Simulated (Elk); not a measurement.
```
CELL_PARAMETERS angstrom
5.01300 0.00000 0.00000
0.00000 5.01300 0.00000
0.00000 0.00000 5.01300
ATOMIC_POSITIONS crystal
Ba 0.00000 0.00000 0.00000
Ba 0.50000 0.50000 0.50000
```

Space group Im-3m.

Theory: Elk, Elk Kohn-Sham DFT of a periodic cell, PBE, APW+lo converged.

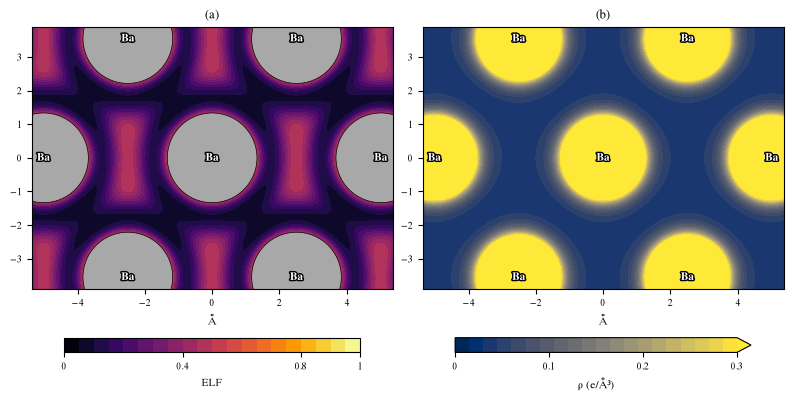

Ba. (a) electron localisation function; (b) total electron density on the (101̄) plane of the conventional cell. Grey discs cover the atomic cores in the ELF map.

Q: What does the map show?

A: Atoms in the plane: Ba.
Ba–Ba (4.34 Å): ρ is about 0.04 e/Å³ halfway; the ELF is about 0.10 at the midpoint (no localised pair shows between them).
Between the atoms the lowest density in this plane is 0.04 e/Å³.

Time and hardware: the PBE single point behind this took 42 s of wall time on 4 threads of Intel Xeon at 2.5 GHz (Skylake/Cascade Lake). The command was `OMP_NUM_THREADS=4 elk`. The host was shared, so the time is rough.
